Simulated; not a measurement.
Geometry relaxation of SnSe

System: SnSe (2 atoms in the cell).
Method: DFT PBEsol, scalar-relativistic, plane waves, PAW, no spin polarisation.

The structure derives from an entry of the Crystallography Open Database. It belongs to a series of runs on one base structure; here: relaxed at -3 GPa. Figures and captions count atoms from 1; the log counts them from 0 in places.

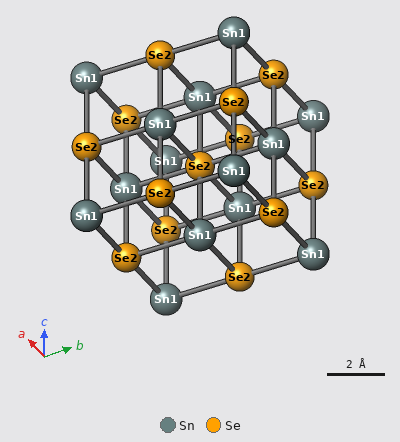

The input geometry (ball-and-stick view of the cell 4 times as large as that of the calculation, set on its symmetry axes, seen at an oblique angle; atoms are numbered from 1 in the order of the input). Near neighbours in the crystal (not all of them lie inside the picture): Sn has 6 Se at 2.97 Å; Se has 6 Sn at 2.97 Å.

### Input
```yaml
crystal:
  lattice:
    - [0.0, 2.9727546659, 2.9727546659]
    - [2.9727546659, 0.0, 2.9727546659]
    - [2.9727546659, 2.9727546659, 0.0]
  atoms:
    - { symbol: Sn, position: [0.0, 0.0, 0.0] }
    - { symbol: Se, position: [0.5, 0.5, 0.5] }
basis:
  ecutwfc: 420
kpoints:
  mp_grid: { grid: [8, 8, 8] }
hamiltonian:
  xc: pbesol
scf:
  occupations: { method: fixed }
output:
  forces: true
  stress: true
  eigenvalues: true
relax:
  adjacent_minimum: "off"
  f_tol: 0.001
  max_steps: 60
  cell: { stress_tol: 0.02, p_target: -3.0 }
```

Machine: 1 thread of Intel Xeon @ 2.50GHz (Skylake/Cascade Lake), 189 GiB of memory available, shared host.

Command:
```bash
dft run input.yaml --threads 1 --pin off --max-ram 3072MiB --backend cpu --events-out ev --progress --plain --runs-dir out
```

### Log
```
Engine: dft, x86_64-unknown-linux-gnu
Pseudopotentials: kind: paw
Pseudopotential: Sn, paw, valence charge 14, recommended cutoff 420 eV (normal), Sn.paw
Pseudopotential: Se, paw, valence charge 16, recommended cutoff 420 eV (normal), Se.paw
Functional definition: PBEsol
  exchange = pbesol_x
  correlation = pbesol_c
Crystal: 2 atoms, lattice volume = 52.542 Å³
Basis set: ecut = 420 eV, 965 PW (Γ), exchange–correlation on 60×60×60 points (8 copies of the dense FFT grid, shifted against one another)
Bands: 19, of which v1, the nominal top of the filled ones, is band 15 counted from 1 (14 counted from 0)
Symmetry: 48 space group operations
Space group: Fm-3m (ITA 225), of the structure as read, at distance tolerance 3.7e-5 Å
k-points: 29 of 512
Non-local potential: Sn, projectors of the file, l = 0: 2, l = 1: 2, l = 2: 2, l = 3: 2
Non-local potential: Se, projectors of the file, l = 0: 2, l = 1: 2, l = 2: 3, l = 3: 1
PAW form: soft (Blöchl's): semilocal exchange-correlation on the pseudo side does not see the compensation charge
PAW frozen core: Sn, regenerated for the run's functional, and the local potential with it (the file was generated under x = pbe(κ = 0.804, μ = 0.2195149727645171), c = pbe(β = 0.06672455060314922))
PAW frozen core: Se, regenerated for the run's functional, and the local potential with it (the file was generated under x = pbe(κ = 0.804, μ = 0.2195149727645171), c = pbe(β = 0.06672455060314922))
PAW one-centre angular grid: Sn, 590 points (default); XC on 64 Gauss nodes
PAW one-centre angular grid: Se, 590 points (default); XC on 64 Gauss nodes
Initial density: superposition of atomic densities (neutral atoms: chi_scale 0, normalization atom), corrected by the library's trained network
Initial wavefunctions: pseudopotential atomic-orbital guess
Functional: x = pbesol(κ = 0.804, μ = 0.12345679012345678), c = pbesol(β = 0.046)
SCF iter   1: F=—  HF=-11374.866210 eV  |F-HF|=—  |Δ(HF+E_count)|=         —  Δρ=2.78e-3  dr2=6.15e-3  ethr=1.77e-3  ⟨swp⟩=5.0  Hψ=2275  notcnv=0  defer=44
preconditioner: auto → none  [insulator: Δε(μ)=0.758 eV  Ē_g=17.408 eV  n_scr=14 (ndim 8)  ℏωp=22.9 eV  f_vac=0.011  ε∞_Penn≈2.7]
SCF iter   2: F=—  HF=-11374.862950 eV  |F-HF|=—  |Δ(HF+E_count)|=   3.26e-3  Δρ=1.05e-3  dr2=5.45e-4  ethr=2.05e-5  ⟨swp⟩=2.1  Hψ=996  notcnv=0  defer=50
SCF iter   3: F=—  HF=-11374.862775 eV  |F-HF|=—  |Δ(HF+E_count)|=   1.75e-4  Δρ=3.35e-4  dr2=5.13e-5  ethr=1.82e-6  ⟨swp⟩=2.2  Hψ=963  notcnv=0  defer=50
SCF iter   4: F=—  HF=-11374.862780 eV  |F-HF|=—  |Δ(HF+E_count)|=   4.84e-6  Δρ=1.52e-4  dr2=7.30e-6  ethr=1.71e-7  ⟨swp⟩=2.2  Hψ=941  notcnv=0  defer=28
SCF iter   5: F=—  HF=-11374.862783 eV  |F-HF|=—  |Δ(HF+E_count)|=   3.42e-6  Δρ=2.93e-5  dr2=2.75e-7  ethr=2.43e-8  ⟨swp⟩=2.6  Hψ=961  notcnv=0  defer=35
SCF iter   6: F=-11374.862783 eV  HF=-11374.862783 eV  |F-HF|=4.22e-8  |Δ(HF+E_count)|=   1.59e-7  Δρ=4.53e-6  dr2=9.62e-9  ethr=3.33e-10  ⟨swp⟩=6.8  Hψ=2877  notcnv=0
SCF 1 converged in 6 iterations: F = -11374.862783 eV  dr2 = 9.62e-9
  greatest PAW one-centre occupation: 1.000 electrons in one spin orbital (limit 2), on the Se atom at site 1 (counted from 0), in its partial waves of l = 2
relax step   1: F+E_penalty+E_count = -11374.86278287 eV  Δ(F+E_penalty+E_count) = +0.000e0 eV  max|allowed force component| = 3.418e-30 eV/Å  Δτ_max = 0.0000 Å  P = -0.002 GPa  Ω = 52.542 Å³  (6 SCF iters, dr2 threshold 1.00e-7 eV, accepted)
Crystal: 2 atoms, lattice volume = 56.994 Å³
Basis set: ecut = 420 eV, 1139 PW (Γ), exchange–correlation on 60×60×60 points (8 copies of the dense FFT grid, shifted against one another)
Initial density: handed on by an earlier stage of this run
Initial wavefunctions: those handed on with the density
iter 1 solved again at ethr=4.43e-5 eV; its pass at ethr=3.10e-3 eV (dr2=1.33e-2 eV) is discarded
SCF iter   1: F=—  HF=-11374.808539 eV  |F-HF|=—  |Δ(HF+E_count)|=         —  Δρ=3.11e-3  dr2=1.27e-2  ethr=4.43e-5  ⟨swp⟩=2.3  Hψ=3236  notcnv=0  defer=46
preconditioner: auto → none  [insulator: Δε(μ)=0.441 eV  Ē_g=17.126 eV  n_scr=14 (ndim 8)  ℏωp=22.0 eV  f_vac=0.025  ε∞_Penn≈2.6]
SCF iter   2: F=—  HF=-11374.805386 eV  |F-HF|=—  |Δ(HF+E_count)|=   3.15e-3  Δρ=1.48e-3  dr2=2.09e-3  ethr=4.23e-5  ⟨swp⟩=3.0  Hψ=812  notcnv=0  defer=50
SCF iter   3: F=—  HF=-11374.804856 eV  |F-HF|=—  |Δ(HF+E_count)|=   5.30e-4  Δρ=5.42e-4  dr2=1.98e-4  ethr=6.96e-6  ⟨swp⟩=2.6  Hψ=911  notcnv=0  defer=50
SCF iter   4: F=—  HF=-11374.804858 eV  |F-HF|=—  |Δ(HF+E_count)|=   2.43e-6  Δρ=1.26e-4  dr2=1.03e-5  ethr=6.58e-7  ⟨swp⟩=2.9  Hψ=919  notcnv=0  defer=46
SCF iter   5: F=—  HF=-11374.804857 eV  |F-HF|=—  |Δ(HF+E_count)|=   1.67e-6  Δρ=3.52e-5  dr2=3.27e-7  ethr=3.45e-8  ⟨swp⟩=2.0  Hψ=986  notcnv=0  defer=47
SCF iter   6: F=-11374.804857 eV  HF=-11374.804857 eV  |F-HF|=1.94e-8  |Δ(HF+E_count)|=   7.31e-8  Δρ=6.00e-6  dr2=1.84e-8  ethr=6.67e-10  ⟨swp⟩=7.7  Hψ=2816  notcnv=0
SCF 2 converged in 6 iterations: F = -11374.804857 eV  dr2 = 1.84e-8
relax step   2: F+E_penalty+E_count = -11374.80485665 eV  Δ(F+E_penalty+E_count) = +5.793e-2 eV  max|allowed force component| = 7.067e-31 eV/Å  Δτ_max = 0.0000 Å  P = -3.828 GPa  Ω = 56.994 Å³  energy of the carried Pulay correction = -7.098e-4 eV  (6 SCF iters, dr2 threshold 2.00e-7 eV, accepted)
Crystal: 2 atoms, lattice volume = 55.968 Å³
Basis set: ecut = 420 eV, 1067 PW (Γ), exchange–correlation on 60×60×60 points (8 copies of the dense FFT grid, shifted against one another)
iter 1 solved again at ethr=2.28e-6 eV; its pass at ethr=3.10e-3 eV (dr2=6.84e-4 eV) is discarded
SCF iter   1: F=—  HF=-11374.827400 eV  |F-HF|=—  |Δ(HF+E_count)|=         —  Δρ=6.75e-4  dr2=5.87e-4  ethr=2.28e-6  ⟨swp⟩=2.1  Hψ=3134  notcnv=0  defer=51
preconditioner: auto → none  [insulator: Δε(μ)=0.544 eV  Ē_g=17.240 eV  n_scr=14 (ndim 8)  ℏωp=22.2 eV  f_vac=0.013  ε∞_Penn≈2.7]
SCF iter   2: F=—  HF=-11374.827246 eV  |F-HF|=—  |Δ(HF+E_count)|=   1.54e-4  Δρ=3.15e-4  dr2=8.97e-5  ethr=1.96e-6  ⟨swp⟩=2.0  Hψ=752  notcnv=0  defer=50
SCF iter   3: F=—  HF=-11374.827220 eV  |F-HF|=—  |Δ(HF+E_count)|=   2.64e-5  Δρ=1.15e-4  dr2=8.45e-6  ethr=2.99e-7  ⟨swp⟩=2.2  Hψ=748  notcnv=0  defer=2
SCF iter   4: F=—  HF=-11374.827220 eV  |F-HF|=—  |Δ(HF+E_count)|=   4.28e-7  Δρ=2.63e-5  dr2=4.54e-7  ethr=2.82e-8  ⟨swp⟩=2.8  Hψ=878  notcnv=0  defer=3
SCF iter   5: F=-11374.827219 eV  HF=-11374.827219 eV  |F-HF|=3.61e-9  |Δ(HF+E_count)|=   1.08e-7  Δρ=7.79e-6  dr2=1.60e-8  ethr=6.67e-10  ⟨swp⟩=7.4  Hψ=2904  notcnv=0
SCF 3 converged in 5 iterations: F = -11374.827219 eV  dr2 = 1.60e-8
relax step   3: F+E_penalty+E_count = -11374.82721943 eV  Δ(F+E_penalty+E_count) = -2.236e-2 eV  max|allowed force component| = 1.052e-30 eV/Å  Δτ_max = 0.0000 Å  P = -3.093 GPa  Ω = 55.968 Å³  energy of the carried Pulay correction = -5.513e-4 eV  (5 SCF iters, dr2 threshold 2.00e-7 eV, accepted)
Crystal: 2 atoms, lattice volume = 55.841 Å³
iter 1 solved again at ethr=5.18e-8 eV; its pass at ethr=3.10e-3 eV (dr2=1.55e-5 eV) is discarded
SCF iter   1: F=—  HF=-11374.829660 eV  |F-HF|=—  |Δ(HF+E_count)|=         —  Δρ=8.73e-5  dr2=9.46e-6  ethr=5.18e-8  ⟨swp⟩=2.0  Hψ=2714  notcnv=0  defer=15
preconditioner: auto → none  [insulator: Δε(μ)=0.549 eV  Ē_g=17.238 eV  n_scr=14 (ndim 8)  ℏωp=22.2 eV  f_vac=0.015  ε∞_Penn≈2.7]
SCF iter   2: F=—  HF=-11374.829657 eV  |F-HF|=—  |Δ(HF+E_count)|=   2.91e-6  Δρ=4.02e-5  dr2=1.50e-6  ethr=3.15e-8  ⟨swp⟩=2.0  Hψ=691  notcnv=0  defer=30
SCF iter   3: F=—  HF=-11374.829657 eV  |F-HF|=—  |Δ(HF+E_count)|=   3.99e-7  Δρ=1.48e-5  dr2=1.51e-7  ethr=5.01e-9  ⟨swp⟩=2.1  Hψ=981  notcnv=0  defer=24
SCF iter   4: F=-11374.829657 eV  HF=-11374.829657 eV  |F-HF|=1.95e-9  |Δ(HF+E_count)|=   6.78e-9  Δρ=3.10e-6  dr2=6.67e-9  ethr=7.21e-11  ⟨swp⟩=7.3  Hψ=2876  notcnv=0
SCF 4 converged in 4 iterations: F = -11374.829657 eV  dr2 = 6.67e-9
relax step   4: F+E_penalty+E_count = -11374.82965706 eV  Δ(F+E_penalty+E_count) = -2.438e-3 eV  max|allowed force component| = 1.545e-30 eV/Å  Δτ_max = 0.0000 Å  P = -2.997 GPa  Ω = 55.841 Å³  energy of the carried Pulay correction = -5.315e-4 eV  (4 SCF iters, dr2 threshold 2.16e-8 eV, accepted)
Initial wavefunctions: pseudopotential atomic-orbital guess (no wavefunctions were taken with the density)
iter 1 solved again at ethr=9.61e-8 eV; its pass at ethr=3.10e-3 eV (dr2=2.88e-5 eV) is discarded
SCF iter   1: F=—  HF=-11374.828413 eV  |F-HF|=—  |Δ(HF+E_count)|=         —  Δρ=7.65e-4  dr2=7.88e-6  ethr=9.61e-8  ⟨swp⟩=3.0  Hψ=3671  notcnv=0  defer=48
preconditioner: auto → none  [insulator: Δε(μ)=0.547 eV  Ē_g=17.238 eV  n_scr=14 (ndim 8)  ℏωp=22.2 eV  f_vac=0.015  ε∞_Penn≈2.7]
SCF iter   2: F=—  HF=-11374.829760 eV  |F-HF|=—  |Δ(HF+E_count)|=   1.35e-3  Δρ=3.82e-4  dr2=2.14e-6  ethr=2.63e-8  ⟨swp⟩=2.0  Hψ=688  notcnv=0  defer=36
SCF iter   3: F=—  HF=-11374.830145 eV  |F-HF|=—  |Δ(HF+E_count)|=   3.85e-4  Δρ=7.93e-5  dr2=9.66e-7  ethr=7.12e-9  ⟨swp⟩=2.0  Hψ=697  notcnv=0  defer=8
SCF iter   4: F=—  HF=-11374.830159 eV  |F-HF|=—  |Δ(HF+E_count)|=   1.35e-5  Δρ=1.66e-5  dr2=7.55e-9  ethr=3.22e-9  ⟨swp⟩=2.4  Hψ=817  notcnv=0  defer=8
SCF iter   5: F=—  HF=-11374.830159 eV  |F-HF|=—  |Δ(HF+E_count)|=   7.00e-7  Δρ=7.87e-7  dr2=3.08e-10  ethr=2.52e-11  ⟨swp⟩=2.0  Hψ=969  notcnv=0  defer=8
SCF iter   6: F=—  HF=-11374.830159 eV  |F-HF|=—  |Δ(HF+E_count)|=  3.84e-10  Δρ=2.68e-7  dr2=7.07e-11  ethr=1.03e-12  ⟨swp⟩=2.0  Hψ=984  notcnv=0  defer=8
SCF iter   7: F=—  HF=-11374.830159 eV  |F-HF|=—  |Δ(HF+E_count)|=  1.27e-11  Δρ=1.40e-7  dr2=1.50e-11  ethr=1.00e-12  ⟨swp⟩=1.0  Hψ=551  notcnv=0  defer=8
SCF iter   8: F=-11374.830159 eV  HF=-11374.830159 eV  |F-HF|=0.00e0  |Δ(HF+E_count)|=  1.82e-11  Δρ=3.36e-8  dr2=1.14e-12  ethr=1.00e-12  ⟨swp⟩=7.9  Hψ=2733  notcnv=0
SCF 5 converged in 8 iterations: F = -11374.830159 eV  dr2 = 1.14e-12
relax step   5: F+E_penalty+E_count = -11374.83015936 eV  Δ(F+E_penalty+E_count) = -5.023e-4 eV  max|allowed force component| = 1.183e-30 eV/Å  Δτ_max = 0.0000 Å  P = -2.999 GPa  Ω = 55.841 Å³  stress off target by 1.25e-3 GPa  SCF on the basis re-selected at this cell (its energy is not comparable with the rows above)  (8 SCF iters)
```

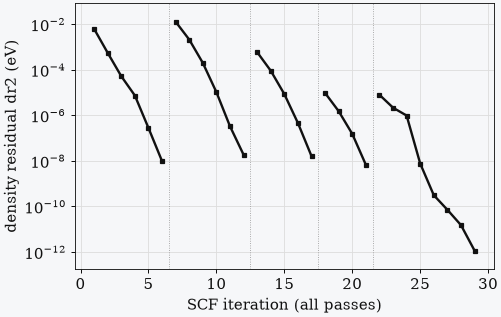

Convergence of the self-consistent field: density residual dr2 against the SCF iteration. The dotted lines part the SCF passes of the relaxation: geometry steps, rejected trials and re-solves on a re-selected basis. The 5 passes take 4 to 8 iterations each, 29 in all.

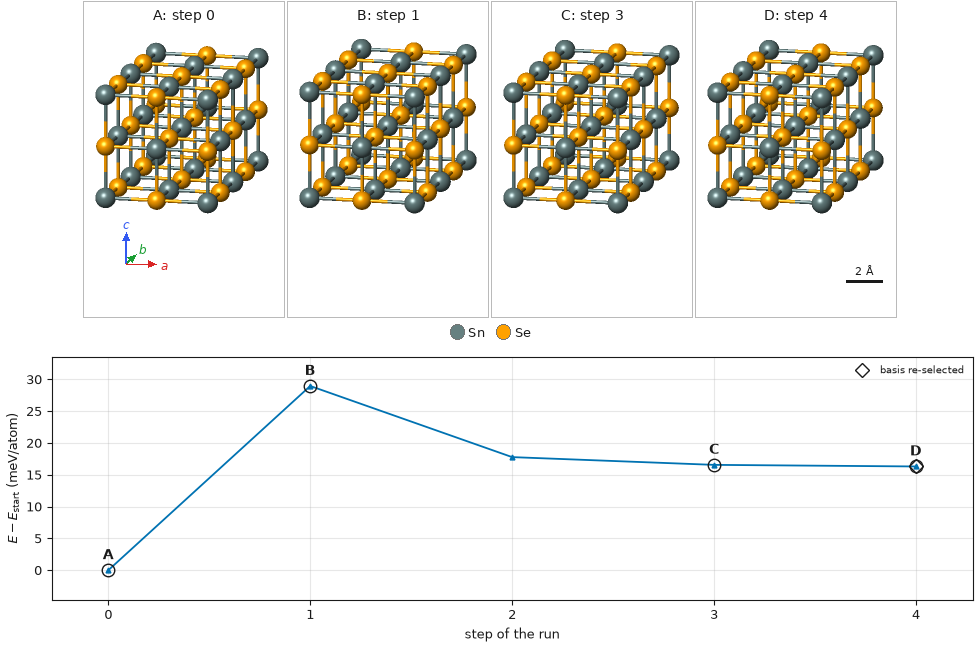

Frames of the relaxation (ball-and-stick view of the cell 4 times as large as that of the calculation, set on its symmetry axes, repeated 1 × 2 × 1, seen slightly off an axis) above the curves, on which the letters mark them (the first geometry is step 0 here and step 1 in the log).

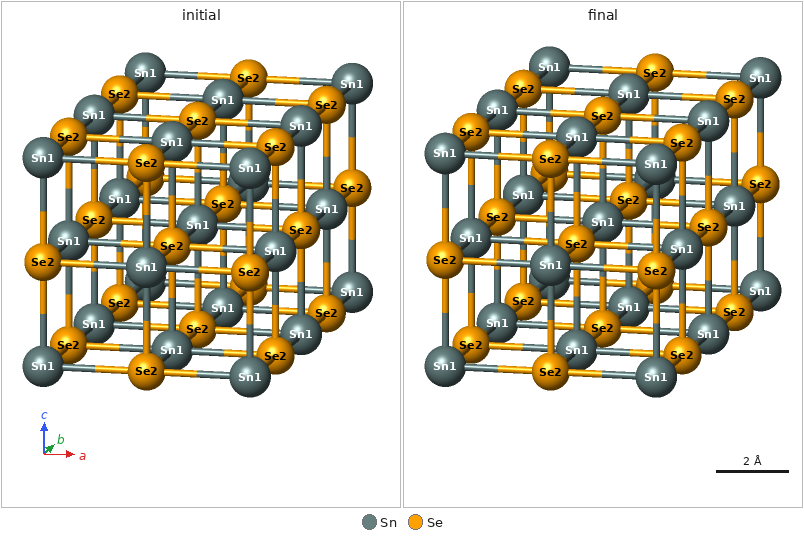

Before (left) and after (right) the relaxation, at one scale (ball-and-stick view of the cell 4 times as large as that of the calculation, set on its symmetry axes, repeated 1 × 2 × 1, seen slightly off an axis). The atoms keep their places relative to the cell (all moves are under 0.005 Å). The drawn cell changes as follows: a = b = c 5.946 → 6.067 Å (+2.1 %); the volume changes by +6.3 %. Among the contacts that change: Sn1–Se2 2.973 → 3.034 Å. The space group stays Fm-3m (No. 225). The energy rises by 16.6 meV per atom in 3 geometry steps. With the target pressure of -3 GPa, the enthalpy E + pV changes by −14.3 meV per atom. All forces vanish by symmetry, so only the cell relaxes. Pressure: 0.00 GPa at the start and −3.00 GPa at the end. A last SCF at the same geometry on a re-selected plane-wave basis shifts the energy by −0.3 meV per atom. (Atoms are counted from 1 in the order of the input.)

```
basis re-selected at this cell: Δ(F+E_penalty+E_count) = -5.023e-4 eV, ΔP = -0.002 GPa vs the last step (what re-selecting the basis moved, of the pressure what is left beyond the Pulay correction that the steps carried, after the strain that the cell walked since its last selection, with what the two solves' SCF thresholds leave and, on support functions, any second-order correction that the steps lacked; it is no measure of the basis error at this ecutwfc). This SCF's stress stands 1.25e-3 GPa from its target on what of the cell is left free (relax.cell.stress_tol is 2.00e-2 GPa) and its largest allowed force component is 1.18e-30 eV/Å (relax.f_tol is 1.00e-3 eV/Å): within both
SCF converged after 8 iterations
Free energy (F): -11374.830159 eV
Harris-Foulkes:  -11374.830159 eV  (|F-HF|=0.00e0)
Internal energy: -11374.830159 eV  (E = F + TS)
E sigma→0 (E₀):  -11374.830159 eV
Fermi energy:    8.523871 eV
--- Per-component energies (eV) ---
  E_band       = -489.459801
  E_kinetic    = 302.551617
  E_local      = -3366.486342  (includes V_loc(G=0)·N_el)
  E_nonlocal   = -623.645327
  E_hartree    = 1762.039353
  E_xc         = -482.834810
  E_vxc        = -194.906746  (∫ρ·V_xc dr)
  E_paw        = -5929.293371  (= ΣΔE_a)
  E_vpaw       = -131.051051  (= ΣTr[D̂ρ^β])
  E_aug_tail   = -0.000609  (compensation charges beyond the density's cutoff)
  E_ewald      = -3038.453960
  E_core_change = 1.293290  (= ΣΔE_core)
  E_smearing   = -0.000000  (= −TS)
  E_closure    = -0.000000  (closes the sum)
  Σ components = -11374.830159   (vs F -11374.830159, Δ=0.00e0)
--- Forces (eV/Å), atoms counted from 1 ---
  atom   1  Sn    -0.00000000     0.00000000     0.00000000
  atom   2  Se     0.00000000    -0.00000000    -0.00000000
  max |Σ_I F_I| component: 1.31e-30 eV/Å
--- Stress (GPa, compression-positive) ---
       -2.998748      -0.000000      -0.000000
       -0.000000      -2.998748      -0.000000
       -0.000000      -0.000000      -2.998748
  P = ⅓ Tr σ = -2.9987 GPa (-29.987 kbar)
--- Band table (eV; the first three rows and the last of 29) ---
  k-point 0: bands = ["-39.0792", "-39.0792", "-39.0777", "-39.0777", "-39.0777", "-12.9271", "-12.9271", "-12.9271", "-12.9258", "-12.9258", "-5.1323", "3.4074", "6.4767", "6.4767", "6.4767", "12.7913", "12.7913", "12.7913", "14.4280"]
  k-point 1: bands = ["-39.0792", "-39.0792", "-39.0777", "-39.0777", "-39.0777", "-12.9273", "-12.9273", "-12.9268", "-12.9250", "-12.9250", "-5.0276", "2.8852", "6.4957", "6.4957", "6.8819", "11.9342", "12.0964", "12.0964", "14.3736"]
  k-point 2: bands = ["-39.0792", "-39.0792", "-39.0776", "-39.0776", "-39.0776", "-12.9298", "-12.9298", "-12.9259", "-12.9209", "-12.9209", "-4.7465", "1.8783", "6.5603", "6.5603", "7.5713", "10.6476", "10.9842", "10.9842", "14.6437"]
  k-point 28: bands = ["-39.0792", "-39.0792", "-39.0776", "-39.0776", "-39.0775", "-12.9432", "-12.9248", "-12.9222", "-12.9222", "-12.9110", "-3.9606", "1.7206", "4.0063", "4.0063", "7.7833", "10.0247", "13.2516", "13.2516", "15.6772"]
--- Relaxed structure (4 steps of the walk, 4 accepted, 1 SCFs on fresh bases) ---
  F+E_penalty+E_count = -11374.83015936 eV   max|allowed force component| = 1.183e-30 eV/Å   (the final SCF, on the basis selected at the relaxed cell)
  cell:  # Å, volume = 55.8408 Å³
    - [-2.4503336700794895e-34, 3.033707913024011, 3.033707913024011]
    - [3.033707913024011, -3.6787339780753706e-34, 3.033707913024011]
    - [3.033707913024011, 3.033707913024011, 1.3192857084519131e-34]
  atoms:
    - { symbol: Sn, position: [-9.501952125984621e-34, 4.319069148174786e-34, 8.638138296349647e-34] }
    - { symbol: Se, position: [0.5, 0.5, 0.5] }
```

### Trajectory as extended XYZ (Å, eV, eV/Å), 5 frames, from step=1 to step=5
```
2
Lattice="0.0000 2.9728 2.9728 2.9728 0.0000 2.9728 2.9728 2.9728 0.0000" Properties=species:S:1:pos:R:3:forces:R:3 step=1 energy=-11374.86278 pressure_GPa=-0.00
Sn    0.0000    0.0000    0.0000    0.0000   0.0000   0.0000
Se    2.9728    2.9728    2.9728    0.0000   0.0000   0.0000
2
Lattice="0.0000 3.0545 3.0545 3.0545 0.0000 3.0545 3.0545 3.0545 0.0000" Properties=species:S:1:pos:R:3:forces:R:3 step=2 energy=-11374.80486 pressure_GPa=-3.83
Sn    0.0000    0.0000    0.0000    0.0000   0.0000   0.0000
Se    3.0545    3.0545    3.0545    0.0000   0.0000   0.0000
2
Lattice="0.0000 3.0360 3.0360 3.0360 0.0000 3.0360 3.0360 3.0360 0.0000" Properties=species:S:1:pos:R:3:forces:R:3 step=3 energy=-11374.82722 pressure_GPa=-3.09
Sn    0.0000    0.0000    0.0000    0.0000   0.0000   0.0000
Se    3.0360    3.0360    3.0360    0.0000   0.0000   0.0000
2
Lattice="0.0000 3.0337 3.0337 3.0337 0.0000 3.0337 3.0337 3.0337 0.0000" Properties=species:S:1:pos:R:3:forces:R:3 step=4 energy=-11374.82966 pressure_GPa=-3.00
Sn    0.0000    0.0000    0.0000    0.0000   0.0000   0.0000
Se    3.0337    3.0337    3.0337    0.0000   0.0000   0.0000
2
Lattice="0.0000 3.0337 3.0337 3.0337 0.0000 3.0337 3.0337 3.0337 0.0000" Properties=species:S:1:pos:R:3:forces:R:3 step=5 energy=-11374.83016 pressure_GPa=-3.00
Sn    0.0000    0.0000    0.0000    0.0000   0.0000   0.0000
Se    3.0337    3.0337    3.0337    0.0000   0.0000   0.0000
```

### Key numbers

```tsv
quantity	value
outcome	converged
space group (tolerance 0.01 Å)	Fm-3m (225)
electrons treated	30
free energy	−11374.8302 eV
Fermi energy	8.524 eV
gap on the k-point mesh	0.55 eV
pressure	−3.00 GPa
final volume	55.84 Å³
largest force (length of the vector) at the end	under 0.001 eV/Å
final cell	a = 4.290 Å, b = 4.290 Å, c = 4.290 Å, α = 60.00°, β = 60.00°, γ = 60.00°
wall time	21 s
peak memory	0.37 GiB
```
